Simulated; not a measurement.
# SrO (Fm-3m):N_O, thermodynamic levels from a 54-atom cell

Charge states of N_O in SrO (Fm-3m), set against the band edges. Model: a cell of 54 host atoms with 1 O taken out and 1 N put in.

Main program and level: unnamed code; place-levels on r2SCAN runs: charge-transition levels and formation energies with image-charge correction and potential alignment at the atomic sites; PAW set soft_1.

## Step 1: Set-up

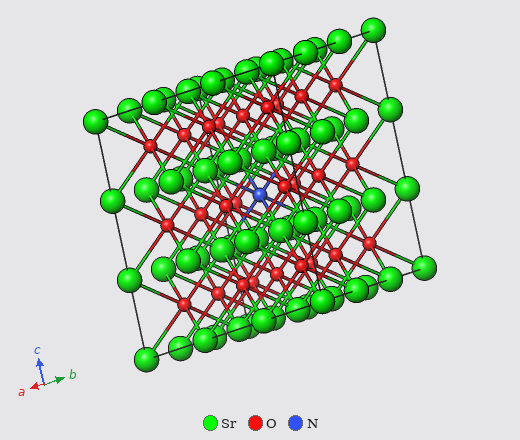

The starting structure, seen slightly off an axis (strontium green, oxygen red, nitrogen blue). Bonds to atoms that aren't drawn are left out. Some periodic images of atoms are drawn too.

The cell holds 54 atoms: 27 Sr, 26 O and 1 N. Its edges and angles: a = 10.947 Å, b = 10.947 Å, c = 10.947 Å, α = 60.0°, β = 60.0°, γ = 60.0°. It derives from SrO (space group Fm-3m). Nearest the centre at fractional (0.667, 0.667, 0.333): N52 at 0.00 Å, Sr27 at 2.58 Å, Sr33 at 2.58 Å, Sr31 at 2.58 Å, Sr43 at 2.58 Å, Sr45 at 2.58 Å, Sr49 at 2.58 Å, O46 at 3.65 Å.

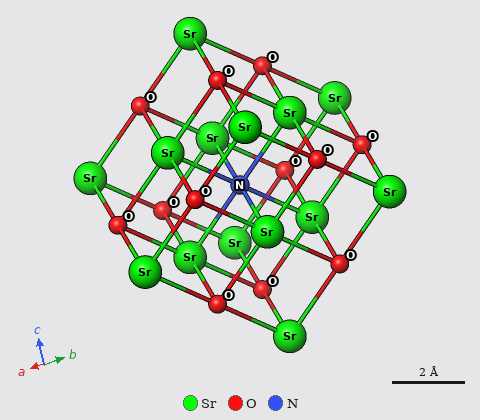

The atoms within 5 Å of the centre.

Coordinates:

```xyz
54
Lattice="0.0000 7.7404 7.7404 7.7404 0.0000 7.7404 7.7404 7.7404 0.0000" Properties=species:S:1:pos:R:3 pbc="T T T"
Sr    2.5801    2.5801    2.5801
O     0.0000    0.0000    0.0000
Sr    5.1603    5.1603    2.5801
O     2.5801    2.5801    0.0000
Sr    7.7404    7.7404    2.5801
O     5.1603    5.1603    0.0000
Sr    5.1603    2.5801    5.1603
O     2.5801    0.0000    2.5801
Sr    7.7404    5.1603    5.1603
O     5.1603    2.5801    2.5801
Sr   10.3205    7.7404    5.1603
O     7.7404    5.1603    2.5801
Sr    7.7404    2.5801    7.7404
O     5.1603    0.0000    5.1603
Sr   10.3205    5.1603    7.7404
O     7.7404    2.5801    5.1603
Sr   12.9007    7.7404    7.7404
O    10.3205    5.1603    5.1603
Sr    2.5801    5.1603    5.1603
O     0.0000    2.5801    2.5801
Sr    5.1603    7.7404    5.1603
O     2.5801    5.1603    2.5801
Sr    7.7404   10.3205    5.1603
O     5.1603    7.7404    2.5801
Sr    5.1603    5.1603    7.7404
O     2.5801    2.5801    5.1603
Sr    7.7404    7.7404    7.7404
O     5.1603    5.1603    5.1603
Sr   10.3205   10.3205    7.7404
O     7.7404    7.7404    5.1603
Sr    7.7404    5.1603   10.3205
O     5.1603    2.5801    7.7404
Sr   10.3205    7.7404   10.3205
O     7.7404    5.1603    7.7404
Sr   12.9007   10.3205   10.3205
O    10.3205    7.7404    7.7404
Sr    2.5801    7.7404    7.7404
O     0.0000    5.1603    5.1603
Sr    5.1603   10.3205    7.7404
O     2.5801    7.7404    5.1603
Sr    7.7404   12.9007    7.7404
O     5.1603   10.3205    5.1603
Sr    5.1603    7.7404   10.3205
O     2.5801    5.1603    7.7404
Sr    7.7404   10.3205   10.3205
O     5.1603    7.7404    7.7404
Sr   10.3205   12.9007   10.3205
O     7.7404   10.3205    7.7404
Sr    7.7404    7.7404   12.9007
O     5.1603    5.1603   10.3205
Sr   10.3205   10.3205   12.9007
N     7.7404    7.7404   10.3205
Sr   12.9007   12.9007   12.9007
O    10.3205   10.3205   10.3205
```

Screening for the image-charge correction: ε∞ = 3.86, ε0 = 21.43, computed on the host (DFPT, PBEsol, on the r2SCAN cell), and a cell off the functional's own equilibrium shifts the ionic part.

The cell's shortest repeat is 10.9 Å.

## Step 2: The runs of each charge state

Levels follow from differences of total energies between charge states, each relaxed by itself.

Each atom starts 0.05 Å or so off its site in a random direction: a symmetric start keeps its symmetry, and would miss off-centre moves and Jahn–Teller distortions. Forces are taken at one point at (¼, ¼, ¼). The cell holds 1 electron more than the neutral one, with a uniform background that keeps it neutral on the whole.

The sampling was tested on the host first: at the k-points planned (1x1x1 shifted 0.25 0.25 0.25) its energy lies 0.003 eV an atom from the dense-mesh value, under the bound of 0.02 eV set for this test; that bounds the host's error, not the defect's.

One state's input; the others differ in charge, spin, start and seed, and in occupations where the table says so.

qm1.relax/input.yaml

```yaml
crystal:
  lattice:
    - [0.0, 2.58013597, 2.58013597]
    - [2.58013597, 0.0, 2.58013597]
    - [2.58013597, 2.58013597, 0.0]
  atoms:
    - { symbol: Sr, position: [0.5, 0.5, 0.5] }
    - { symbol: O, position: [0.0, 0.0, 0.0] }
  supercell: [3, 3, 3]
  defects: [{ substitution: { at: 51, symbol: "N" } }]
total_charge: -1
basis:
  ecutwfc: 500
  xc_grid: 2
hamiltonian:
  xc: r2scan
  pseudopotentials: { kind: paw, paw: { folder: soft_1 } }
kpoints:
  mp_grid: { grid: [1, 1, 1], shift: [0.25, 0.25, 0.25] }
scf:
  occupations: { method: fixed }
  max_iter: 100
output:
  forces: true
  charged_corrections: { epsilon: 3.86, static_epsilon: 21.43 }
relax:
  f_tol: 0.02
  max_steps: 80
  random_displacement: { amplitude: 0.05, seed: 6985 }
checkpoint:
  write: "../qm1.relax.run"
  compress: false
  write_wavefunctions: true
  write_every: 100000
```

Launch:

```bash
dft run input.yaml --threads 4 --pin off --max-ram 7536MiB --backend cpu --events-out ev --progress --plain --runs-dir out
```

Defect states can disperse in a cell of this size, so the energy is taken again at a 2×2×2 shifted mesh, on the relaxed structure.

The run of this state that the levels use, under r2SCAN:

qm1.point/input.yaml

```yaml
crystal:
  checkpoint: "../qm1.relax.run"
  host: checkpoint
total_charge: -1
basis:
  ecutwfc: 500
  xc_grid: 2
hamiltonian:
  xc: r2scan
  pseudopotentials: { kind: paw, paw: { folder: soft_1 } }
kpoints:
  mp_grid: { grid: [2, 2, 2], shift: [0.5, 0.5, 0.5] }
scf:
  occupations: { method: fermi_dirac, width: 0.01 }
  max_iter: 100
output:
  forces: true
  eigenvalues: true
  charged_corrections:
    epsilon: 3.86
    static_epsilon: 21.43
    defect_position: [0.666667, 0.666667, 0.333333]
  eigenstates: { localisation: true }
  populations: true
  band_densities: [{ bands: [v1, v1] }, { bands: [c1, c1] }]
  write_density: true
  write_potential: true
  volumetric_format: npy
  elf: true
checkpoint:
  read: "../qm1.relax.run"
  write: "../qm1.point.run"
  compress: false
  write_wavefunctions: false
  write_every: 100000
```

Relaxations under r2SCAN at one point at (¼, ¼, ¼); times on 4 threads of Intel Xeon Platinum 8259CL at 2.50GHz (Skylake/Cascade Lake), shared host:

```
charge  moment (μB)  occupations    outcome  steps  largest displacement against the far atoms (Å)     time
    −1            0        fixed  converged      4                                            0.04     91 s
     0            1        fixed  converged      9                                            0.06  8.4 min
```

Single points under r2SCAN at a 2×2×2 shifted mesh; times on 4 threads of Intel Xeon Platinum 8259CL at 2.50GHz (Skylake/Cascade Lake), shared host:

```
charge  moment (μB)  occupations    outcome     time
    −1            0  fermi-dirac  converged     91 s
     0            1  fermi-dirac  converged  4.9 min
```

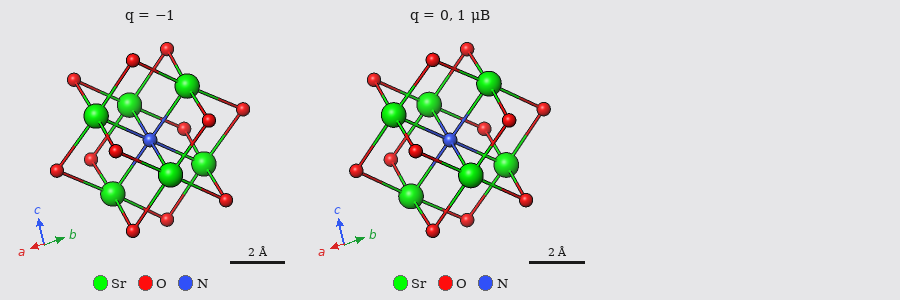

The structures near the centre after relaxation with r2SCAN, by charge.

Distances (Å) from N52 to the nearest atoms after relaxation with r2SCAN:

```
charge  moment (μB)       1.       2.       3.       4.       5.       6.
    −1            0  Sr 2.55  Sr 2.55  Sr 2.55  Sr 2.55  Sr 2.55  Sr 2.55
     0            1  Sr 2.58  Sr 2.58  Sr 2.64  Sr 2.64  Sr 2.64  Sr 2.64
```

## Step 3: Levels against the band edges, r2SCAN

A charged cell interacts with its images and the background, and its potential has another zero than the host's. place-levels removes the first by a point-charge model, screened by the static dielectric constant since the ions have relaxed around the charge, and the second by comparing potentials at atoms far from the defect.

The host is a run of the defect-free crystal in the same cutoffs, grids and k-points, so that basis and sampling errors cancel in part in the differences. Its band edges come from a run of the primitive cell that searches the zone for them. Chemical potentials are energies per atom of O (O2 molecule) and N (N2 molecule), run with the same functional and cutoff.

levels.point.yaml

```yaml
host:
  run: host.point.run
  levels_from: { run: edges.point.run }
states: [qm1.point.run, q0_M1.point.run]
geometry_from:
  qm1.point.run: qm1.relax.run
  q0_M1.point.run: q0_M1.relax.run
chemical_potentials:
  O:
    energy: -565.989614
    dataset: <sha256 of the dataset>
  "N":
    energy: -384.814403
    dataset: "<sha256 of the dataset>"
epsilon: 3.86
static_epsilon: 21.43
vertical:
  - { from: qm1.point.run, to: qm1.point_neutral.run }
```

Launch:

```bash
dft place-levels levels.point.yaml -- --threads 4 --pin off --max-ram 7536MiB
```

Numbers of over 12 decimals in the logs are rounded to 6 here.

What it wrote:

```text
[... repeated set-up lines and file paths are left out, and long positions are rounded to six places ...]
(0/-1) 1.831 eV above the valence edge, 1.968 eV under the conduction edge
formation energy of charge 0: +5.582 eV with the Fermi level at the valence edge
formation energy of charge -1: +7.413 eV with the Fermi level at the valence edge
vertical -1 to 0: no energy, since no alignment is typed
  the change from vertical[0].from (qm1.point.run) to vertical[0].to (qm1.point_neutral.run): by its potential at epsilon 3.86 it stands at 0.666 0.667 0.334, with an rms radius of about 1.5 Å (0.7 0.7 1.1 Å across the planes of the cell's vectors); [...]
  edges by r2scan of host.levels_from (edges.point.run), its mesh sampled to repeats of 32.84 Å (the valence edge +0.086 eV and the conduction edge -0.223 eV from those of the host's own run), gap 3.799 eV; the host is sampled to repeats of 21.89 Å
  the defect's cells are sampled to repeats of 21.89 Å, like sampling
  charge 0: +0.000 eV for its dipole among its images, +0.000 omitted
  charge -1: -111234.8431 eV with its correction of +0.117 eV, at epsilon 21.43, aligned at sites: -0.0177 eV, mean over 21 atomic sites at or beyond 5.47 Å from the defect at [0.6667, 0.6667, 0.3333], with -0.000000 for the charge's moments and without [...]
  of states[1] (q0_M1.point.run): its alignment with the host at atomic sites is doubtful: the cell is too small to show whether the defect's potential has decayed: take a larger one; stability_check_not_made
  of states[0] (qm1.point.run): its alignment with the host at atomic sites is doubtful: the cell is too small to show whether the defect's potential has decayed: take a larger one
  of vertical[0].to (qm1.point_neutral.run): stability_check_not_made
```

Elapsed: 0.36 s, on 4 threads of Intel Xeon Platinum 8259CL at 2.50GHz (Skylake/Cascade Lake), shared host.

Levels between the charges placed, in eV above the valence top:

```
        gap (eV)  (0/−1)
r2SCAN      3.80    1.83
```

Corrections by state:

```
charge  moment (μB)  image terms and alignment (eV)  band filling (eV)  ε used  over the lowest of its charge, as the program ranks them, band filling apart (eV)
     0          1.0                           0.000                  -       -                                                                              0.000
    −1          0.0                           0.117                  -   21.43                                                                              0.000
```

The charged structures listed were also run neutral, and place-levels reads from each pair, by the potential or the spins, how wide the charge is by which they differ; that can be the carrier of either run.

```
charge  rms radius (Å)  spread where it is widest against the cell (Å)  wide from (Å)  reading
    −1             1.5                                            1.11           1.55   narrow
```

The neutral runs of these pairs need not share the spin of the lowest neutral state, and very wide values only mean spread over the cell.

From the program's caveats on the states, each cut to its opening words:

- charge 0 (1 μB), −1: its alignment with the host at atomic sites is doubtful: the cell is too small to show whether the defect's potential has decayed: take a larger one
- charge 0 (1 μB): flagged: stability check not made

Chemical potentials of the elements' reference phases, run alike. Formation energy by charge state (elemental references; gap 3.80 eV):

```
charge  at valence top (eV)  at conduction bottom (eV)  correction included (eV)
     0                 5.58                       5.58                      0.00
    −1                 7.41                       3.61                      0.12
```

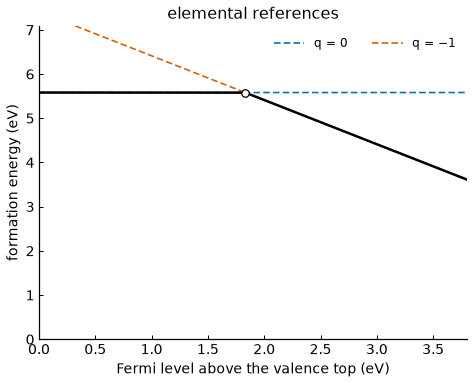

Formation energy against Fermi level; the thick line follows the lowest charge state and circles mark the transition levels.

Charge transition levels, in eV, zero at the valence-band top of the host:

```
     conduction bottom  valence top
N_O               3.80         0.00
```

```
      level  energy (eV)
N_O  (0/−1)         1.83
```

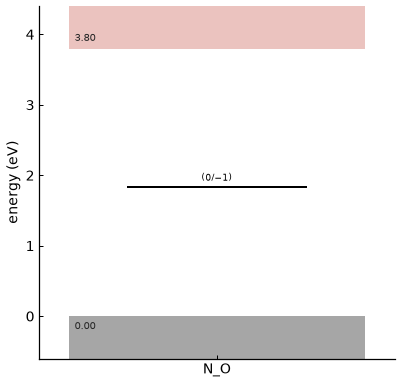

Charge transition levels. Shaded: valence and conduction bands.

## Step 4: The same at the relaxations' own k-points

The relaxations' own energies give the levels at their sampling, for comparison.

levels.relax_mesh.yaml

```yaml
host:
  run: host.relax.run
  levels_from: { run: edges.relax.run }
states: [qm1.relax.run, q0_M1.relax.run]
chemical_potentials:
  O:
    energy: -565.989614
    dataset: <sha256 of the dataset>
  "N":
    energy: -384.814403
    dataset: "<sha256 of the dataset>"
```

Launch:

```bash
dft place-levels levels.relax_mesh.yaml -- --threads 4 --pin off --max-ram 7536MiB
```

What it wrote:

```text
(0/-1) 1.857 eV above the valence edge, 1.941 eV under the conduction edge
formation energy of charge 0: +5.578 eV with the Fermi level at the valence edge
formation energy of charge -1: +7.435 eV with the Fermi level at the valence edge
  edges by r2scan of host.levels_from (edges.relax.run), its mesh sampled to repeats of 32.84 Å (the valence edge +0.075 eV and the conduction edge -0.477 eV from those of the host's own run), gap 3.799 eV; the host is sampled to repeats of 10.95 Å
[... the lines on each state left out ...]
```

The job ended after 0.15 s (4 threads).

Levels between neighbouring charges, in eV above the valence top:

```
                        gap (eV)  (0/−1)
one point at (¼, ¼, ¼)      3.80    1.86
  a 2×2×2 shifted mesh      3.80    1.83
```

Going from one point at (¼, ¼, ¼) to a 2×2×2 shifted mesh moves the levels that carry no band-filling term by up to 0.03 eV and formation energies against the elements by up to 0.02 eV.

## Step 5: Summary of results

| Item | Value |
| --- | --- |
| gap of the host | 3.80 eV (r2SCAN) |
| level (0/minus 1) | 1.83 eV above the valence top |
| lowest of the charges placed, just above the valence top (0.02 eV) | 0 |
| lowest of the charges placed, just below the conduction bottom (0.02 eV) | −1 |
| lowest formation energy at mid-gap of the charges run, elemental references | 5.51 eV |

**Reading.** Of the charges placed (−1 and 0), the lowest changes at 1.83 eV (0/−1) above the valence top, in a gap of 3.80 eV. Charges above 0 and below −1 were not placed, so these runs say nothing of levels that involve them. States placed: 0 at 1 μB; −1 at 0 μB. Other spin states or structures, where not listed, weren't placed. N is taken at its element; compounds, which aren't counted here, bound the chemical potentials and would shift these formation energies. Going from one point at (¼, ¼, ¼) to a 2×2×2 shifted mesh moves the levels that carry no band-filling term by up to 0.03 eV and formation energies against the elements by up to 0.02 eV. The program doubts the alignment of potentials for at least one state, a sign that the cell is small. Keep in mind: r2SCAN makes the gap too small and tends to spread out bound carriers; where a gas molecule sets a chemical potential or the host's formation energy, its binding is uncorrected.

[Logs are printed without paths, hosts, clocks, repeated set-up lines and the standing remarks that a program may print on its own settings, such as how far it seeks lower states.]

[Hosts, paths, dates, database ids (printed as entryN), source tags and the programs' standing remarks are cut or masked in the printed files.]

[Where a table of states has a column of steps, it counts the stored structures, which are thinned; the runs took as many ionic steps or more.]

[A defect's name tells the site on which it was built; relaxed atoms can leave that site.]

[For some hosts the program warned that the k-mesh of the response run may be too coarse for force constants and the static dielectric constant; such warnings are not shown here.]
